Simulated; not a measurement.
**Cost against accuracy in the optics of AlN**

Aim: to see which settings the spectrum of AlN depends on, and what each costs.

Program: an electronic-structure code. Level of theory: DFT, PBE, plane-wave PAW, default files, scalar-relativistic, independent-particle optical response without local fields. Results are calculated unless marked as measured.

## Step 1: The starting structure

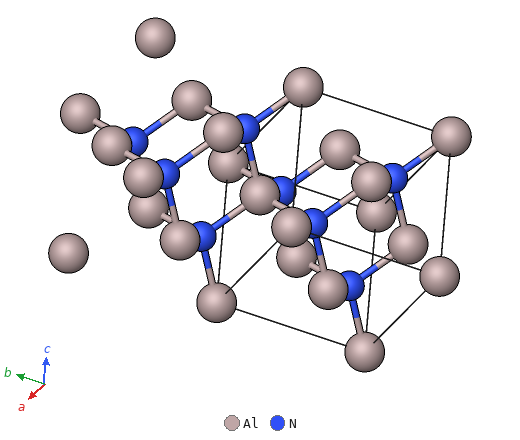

The starting structure, seen from a free direction (aluminium light grey, nitrogen blue). 1×2×1 cells are drawn. This picture shows the conventional cell, with its axes. Bonds to atoms that aren't drawn are left out. Some periodic images of atoms are drawn too.

## Step 2: Spectrum

The spectrum is a sum over vertical transitions between filled and empty bands at the fixed density, so many empty bands are needed.

input.yaml reads:

```yaml
crystal:
  lattice:
    - [0.0, 2.1839935596, 2.1839935596]
    - [2.1839935596, 0.0, 2.1839935596]
    - [2.1839935596, 2.1839935596, 0.0]
  atoms:
    - { symbol: Al, position: [0.0, 0.0, 0.0] }
    - { symbol: "N", position: [0.25, 0.25, 0.25] }
kpoints:
  mp_grid: { grid: [9, 9, 9] }
scf:
  occupations: { method: fixed }
hamiltonian:
  xc: pbe
  pseudopotentials: { kind: paw }
output:
  optics:
    e_range: [0, 20]
    de: 0.05
    sigma: 0.1
    nscf_kmesh: { grid: [12, 12, 12] }
    bands: { spectra_wanted_up_to: 20 }
```

Run with:

```console
dft run input.yaml --threads 4 --pin off --max-ram 8192MiB --backend cpu --events-out ev --progress --plain --runs-dir out
```

Numbers of over 12 decimals in the logs are rounded to 6 here.

The program printed:

```text
[...]
Crystal: 2 atoms, lattice volume = 20.835 Å³
Basis set: ecut = 420 eV, 411 PW (Γ)
Bands: 8, of which v1, the nominal top of the filled ones, is band 4 counted from 1 (3 counted from 0)
[...]
Space group: F-43m (ITA 216), of the structure as read, at distance tolerance 2.8e-5 Å
k-points: 35 of 729 (time reversal used)
[...]
preconditioner: auto → none  [insulator: Δε(μ)=3.511 eV  Ē_g=15.405 eV  n_scr=0 (ndim 8)  ℏωp=23.0 eV  f_vac=0.000  ε∞_Penn≈3.2]
[...]
SCF 1 converged in 6 iterations: F = -924.203489 eV  dr2 = 4.26e-12
[...]
SCF converged after 6 iterations
Free energy (F): -924.203489 eV
[...]
Fermi energy:    6.970758 eV
[...]
(head of the table of spectra)
# eps_inf(xx yy zz) = 4.726490 4.726490 4.726490
# eps_inf_bands = all
# eps_inf_summed_bands(xx yy zz) = 4.692775 4.692775 4.692775
# eps_inf_completed(xx yy zz) = 4.726490 4.726490 4.726490
# k_sum = mesh_cells
# eps2_relative_error = 0.0006
# eps_inf_relative_error = 0.0038
# f_sum_n_eff(xx yy zz) = 6.264421 6.264421 6.264421 of n_electrons = 8.000000
# f_sum_n_eff_momentum_only(xx yy zz) = 6.647824 6.647824 6.647824
# n_bands = 16
# n_bands_set_by = photon_energy
# valid_up_to_ev = 30.902576
# evaluated_top_ev = 50.000000
# all_electron_strengths = true
# band_completion = completed
# lanczos_steps = 8
# wanted_up_to_ev = 20.000000
# change_inside_cells = 0.0008 (estimated)
```

Run time: 3.3 s. Hardware: 4 threads of Arm Neoverse V2, shared host; peak memory 0.46 GiB; 10 s of CPU time.

Read-outs, printed or worked out from the files:

```
electronic dielectric constant ε∞, mean over x, y and z (by symmetry where fewer were run) : 4.726
absorption onset, first axis (α over 10⁴ cm⁻¹, or the direct gap if that lies higher)      : 4.186 eV
main peak of Im epsilon, first axis                                                        : 7.999 eV
least direct gap on the mesh                                                               : 4.186 eV
bands summed                                                                               : 16
spectra valid up to                                                                        : 30.90 eV
program's estimate of the k-sum error in Im epsilon                                        : 0.06 %
electrons in the f-sum                                                                     : 6.264
```

The Im ε, any direction has structure finer than the step of the table below, so its rows give means over 1 eV, whole bins alone (the curve runs from 0 to 20 eV). Peaks (eV: height): 8.0: 8.89, 9.8: 5.22, 11.2: 7.26, 12.8: 6.47.

The Im ε, any direction by photon energy; means over each step:

```
photon energy (eV)  Im ε, any direction
                 3                    0
                 4                0.132
                 5                 1.41
                 6                 4.14
                 7                 7.03
                 8                 7.34
                 9                 3.42
                10                 4.52
                11                 5.74
                12                 5.62
                13                 5.03
                14                 2.97
                15                 1.95
                16                 1.13
                17                0.826
                18                0.568
                19                0.382
```

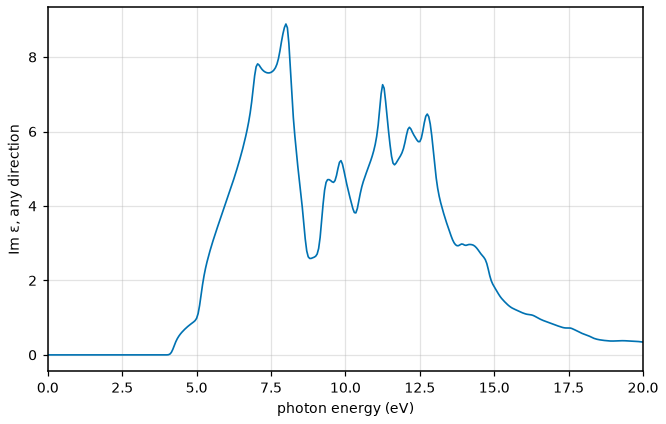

Im ε, any direction against photon energy.

## Step 3: Static response with local fields, r2SCAN

Perturbation theory gives the static response with local fields and the functional's kernel, and it needs no empty bands.

This step: DFT, r2SCAN, plane-wave PAW, default files, scalar-relativistic, static field response by perturbation theory with local fields.

input.yaml, the sections that differ from step 2:

```yaml
hamiltonian:
  xc: r2scan
  pseudopotentials: { kind: paw }
dielectric: {}
# crystal, kpoints, scf: as in step 2
# output: removed
```

The program printed:

```text
[...]
Crystal: 2 atoms, lattice volume = 20.835 Å³
Basis set: ecut = 500 eV, 531 PW (Γ), exchange–correlation on 96×96×96 points (64 copies of the dense FFT grid, shifted against one another)
Bands: 8, of which v1, the nominal top of the filled ones, is band 4 counted from 1 (3 counted from 0)
[...]
k-points: 125 of 729 (irreducible under 4 space group operations, time reversal used)
[...]
SCF 1 converged in 8 iterations: F = -928.437157 eV  dr2 = 8.96e-11
[...]
DFPT response loops at Γ: preconditioner auto → none (the input reference at scf.mixing.eps_inf says where Resta's filter doesn't serve); β = 0.50; Broyden in place of MSR1
[...]
Bands: 5, of which v1, the nominal top of the filled ones, is band 4 counted from 1 (3 counted from 0)
k-points: 110 of 1000 (irreducible under 6 space group operations, time reversal used)
[...]
SCF 1 converged in 2 iterations: F = -928.436521 eV  dr2 = 8.32e-8
[...]
SCF converged after 8 iterations
Free energy (F): -928.437157 eV
[...]
Fermi energy:    6.703683 eV
[...]
ε∞ (high-frequency dielectric tensor):
[...]
solved inside a basis spanned on kpoints, on 10×10×10 k-points, its susceptibility summed on 14×14×14: ε∞ is read to err by 1.1e-2, Z* by 8.2e-3 e (field_mesh: kpoints solves on kpoints); Z* is corrected for what the basis lacks
```

The job ended after 9.9 s (4 threads; peak memory 0.56 GiB).

Read-outs, printed or worked out from the files:

* electronic dielectric constant ε∞, mean over x, y and z (by symmetry where fewer were run): 4.254

ε∞ with local fields:

```
4.25 0.00 0.00
0.00 4.25 0.00
0.00 0.00 4.25
```

Diagonal elements. Born, by row:

```csv
atom,Z*xx (e),Z*yy (e),Z*zz (e)
Al1,2.544,2.544,2.544
N2,-2.544,-2.544,-2.544
```

The ε∞ with local fields is isotropic, 4.25.

## Step 4: Norm-conserving files

Norm-conserving potentials need a higher cutoff and treat the core region otherwise than PAW, so they check the potentials.

This step: DFT, PBE, plane waves, norm-conserving files, scalar-relativistic, independent-particle optical response without local fields.

input.yaml, the sections that differ from step 3:

```yaml
hamiltonian:
  xc: pbe
  pseudopotentials: { kind: nc }
output:
  optics:
    e_range: [0, 20]
    de: 0.05
    sigma: 0.1
    nscf_kmesh: { grid: [12, 12, 12] }
    bands: { spectra_wanted_up_to: 20 }
# crystal, kpoints, scf: as in step 3
# dielectric: removed
```

The program printed:

```text
[...]
Crystal: 2 atoms, lattice volume = 20.835 Å³
Basis set: ecut = 1240 eV, 2085 PW (Γ)
Bands: 8, of which v1, the nominal top of the filled ones, is band 4 counted from 1 (3 counted from 0)
[...]
k-points: 35 of 729 (time reversal used)
[...]
SCF 1 converged in 7 iterations: F = -464.517823 eV  dr2 = 2.41e-10
[...]
SCF converged after 7 iterations
Free energy (F): -464.517823 eV
[...]
Fermi energy:    6.949322 eV
[...]
(head of the table of spectra)
# eps_inf(xx yy zz) = 4.718258 4.718258 4.718258
# eps_inf_bands = all
# eps_inf_summed_bands(xx yy zz) = 4.687009 4.687009 4.687009
# eps_inf_completed(xx yy zz) = 4.718258 4.718258 4.718258
# k_sum = mesh_cells
# eps2_relative_error = 0.0007
# eps_inf_relative_error = 0.0038
# f_sum_n_eff(xx yy zz) = 6.205249 6.205249 6.205249 of n_electrons = 8.000000
# f_sum_n_eff_momentum_only(xx yy zz) = 7.085874 7.085874 7.085874
# n_bands = 16
# n_bands_set_by = photon_energy
# valid_up_to_ev = 30.877589
# evaluated_top_ev = 50.100000
# band_completion = completed
# lanczos_steps = 13
# wanted_up_to_ev = 20.000000
# change_inside_cells = 0.0008 (estimated)
```

Elapsed: 5 s, on 4 threads; peak memory 0.5 GiB.

Read-outs, printed or worked out from the files:

```
electronic dielectric constant ε∞, mean over x, y and z (by symmetry where fewer were run) : 4.718
absorption onset, first axis (α over 10⁴ cm⁻¹, or the direct gap if that lies higher)      : 4.187 eV
main peak of Im epsilon, first axis                                                        : 8.000 eV
least direct gap on the mesh                                                               : 4.187 eV
spectra valid up to                                                                        : 30.88 eV
program's estimate of the k-sum error in Im epsilon                                        : 0.07 %
electrons in the f-sum                                                                     : 6.205
```

The Im ε has structure finer than the step of the table below, so its rows give means over 1 eV, whole bins alone (the curve runs from 0 to 20 eV). Peaks (eV: height): base run 8.0: 8.89, 9.8: 5.22, 11.2: 7.26, 12.8: 6.47; norm-conserving files 8.0: 8.88, 9.8: 5.22, 11.2: 7.26, 12.7: 6.52.

The runs together. Table of Im ε by photon energy; means over each step:

```csv
photon energy (eV),base run,norm-conserving files
3,0,0
4,0.132,0.131
5,1.41,1.41
6,4.14,4.15
7,7.03,7.04
8,7.34,7.37
9,3.42,3.42
10,4.52,4.54
11,5.74,5.73
12,5.62,5.60
13,5.03,4.99
14,2.97,2.92
15,1.95,1.93
16,1.13,1.12
17,0.826,0.817
18,0.568,0.570
19,0.382,0.378
```

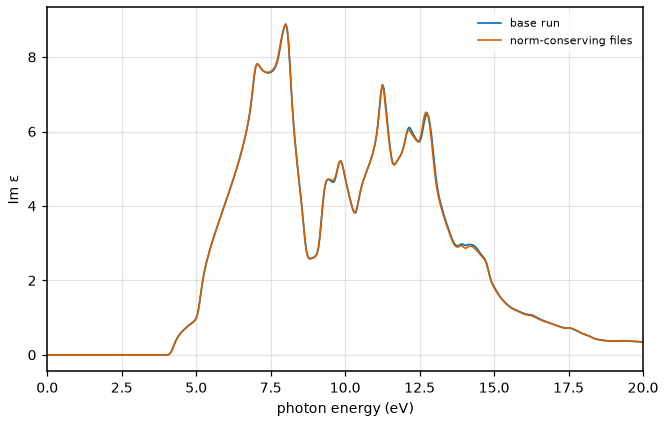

Im ε against photon energy.

ε∞ hardly moves (4.726 to 4.718), the least direct gap stays at 4.19 eV, the onset stays at 4.19 eV and the main peak stays at 8.00 eV, at 1.5 times the base run's time.

## Step 5: What came out

```yaml
electronic_dielectric_constant_eps_infinity_mean_over_x_y_and_z_by_symmetry_where_fewer_were_run_independent_particles: 4.73
absorption_onset_first_axis_alpha_over_1e4_cm_minus1_or_the_direct_gap_if_that_lies_higher: 4.19 eV
main_peak_of_im_epsilon_first_axis: 8.00 eV
electronic_dielectric_constant_eps_infinity_mean_over_x_y_and_z_by_symmetry_where_fewer_were_run_static_response_with_local_fields_r2scan: 4.25
```

**Reading.** ε∞ changes by under 1 % in “norm-conserving files”. Absorption passes 10⁴ cm⁻¹ from the direct gap on, 4.19 eV, in the ultraviolet, so the visible is passed. In the base spectrum excitons and phonon-assisted transitions are missing, and so are local fields; PBE gaps are as a rule too small, which pulls the onset down and ε∞ up. In the base run ε includes the program's bounded estimate of what the bands above those summed add.

[Logs are printed without paths, hosts, clocks, repeated set-up lines and the standing remarks that a program may print on its own settings, such as how far it seeks lower states.]

[Hosts, paths, dates, database ids (printed as entryN), source tags and the programs' standing remarks are cut or masked in the printed files.]
